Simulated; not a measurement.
# Relaxation around Y on the Si site in SiO₂

Y on the Si site in SiO₂, a crystal with space group P3₁21: charge state +1, in a supercell of 72 atoms. The atoms were relaxed with r²SCAN.

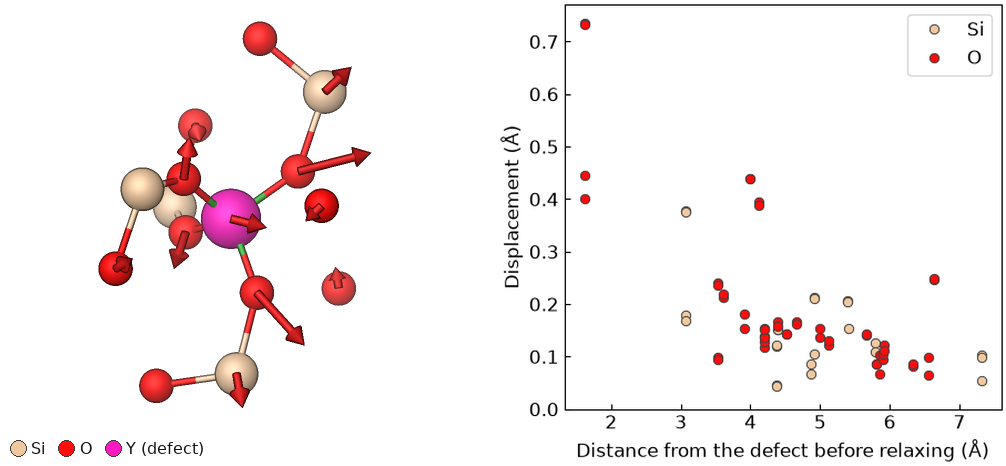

Left: the surroundings of the defect before relaxing, with arrows 2 times as long as the displacements. Right: how far each other atom moves.

The nearest neighbours of the Y atom are four O. Their distance from it grows from 1.61 to 2.10 Å on average. Y itself leaves the site's centre by 0.37 Å. The largest displacement of another atom is 0.74 Å; beyond 4.9 Å, half the shortest distance between a defect and its periodic image, no atom moves by more than 0.25 Å.

Run time: 6.7 min on 4 threads of Arm Neoverse V1, shared host (relaxation of atoms, r2SCAN, YSi23O48, 72 atoms, charge +1, k-mesh 1×1×1, cutoff 500 eV).
